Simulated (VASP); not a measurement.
# Where the states of La₃In lie

La₃In, cubic, space group Pm3̄m (No. 221), with a = 5.074 Å. An r²SCAN calculation by VASP (7 × 7 × 7 k-points). The cell was relaxed with r²SCAN. Zero is the Fermi level.

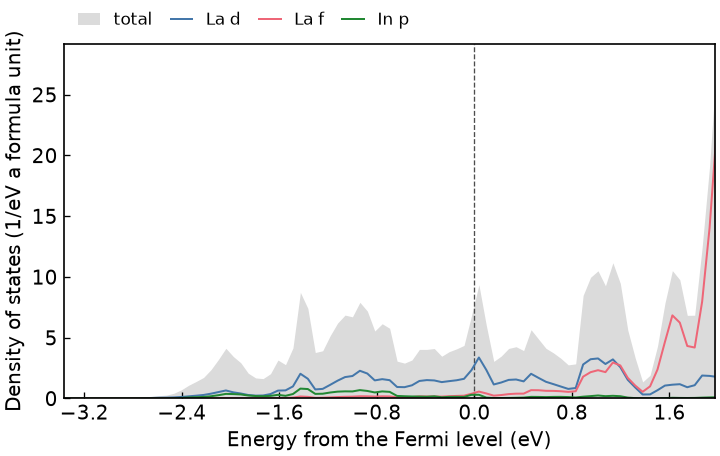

At the Fermi level there are 8.6 states per eV and formula unit. That is more than the 4.5 that the 2 eV below average. The filled states reach without a break from zero down to about −2.8 eV and hold 10 electrons a formula unit. The run's other 36 electrons a formula unit lie deeper. The curves by orbital count only what lies inside spheres round the atoms. The run leaves out spin–orbit coupling, which for In splits and shifts bands noticeably. r²SCAN puts the empty La 4f states 2 to 3 eV too low.

Run time: 33 s on 4 MPI ranks of Intel Xeon 6975P-C (Granite Rapids), shared host (VASP, SCF and DOS, r2SCAN, La3In, 4 atoms, k-mesh 7×7×7, cutoff 400 eV).
